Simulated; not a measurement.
# SO₃: crystal structure

SO₃ in the monoclinic space group P2₁/c, a = 5.962 Å, b = 4.012 Å, c = 8.777 Å and β = 109.6°. Cell and atoms were relaxed with LDA.

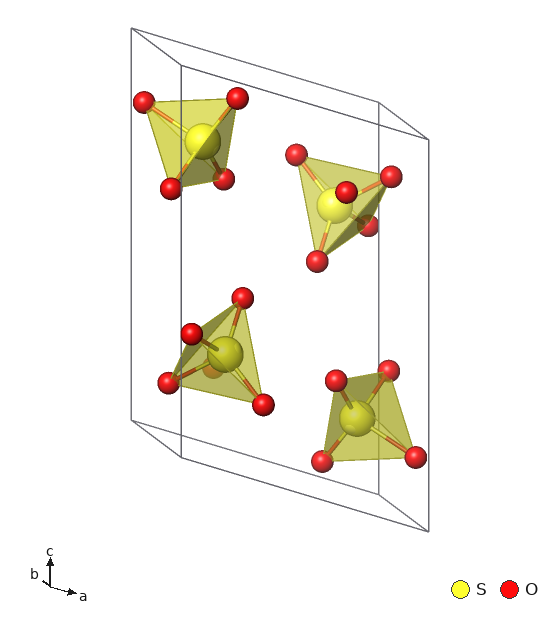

The S atoms sit inside the shaded polyhedra. Thin lines mark the conventional cell. Atoms beyond the cell are drawn where they complete the neighbours of those inside.

Each S has four O neighbours, two at 1.41 Å and two at 1.62 Å, at the corners of a distorted tetrahedron. The SO₄ tetrahedra share corners with one another. The bonds drawn link the atoms into chains.

The conventional cell holds 4 formula units in 197.8 Å³, which makes a density of 2.69 g/cm³. Whether SO₃ takes this structure at room conditions isn't tested here.

Run time: 2.6 min on 1 thread of Intel Xeon 6975P-C (Granite Rapids), shared host (cell relaxation, LDA, SO3, 16 atoms, k-mesh 5×7×3, cutoff 420 eV).
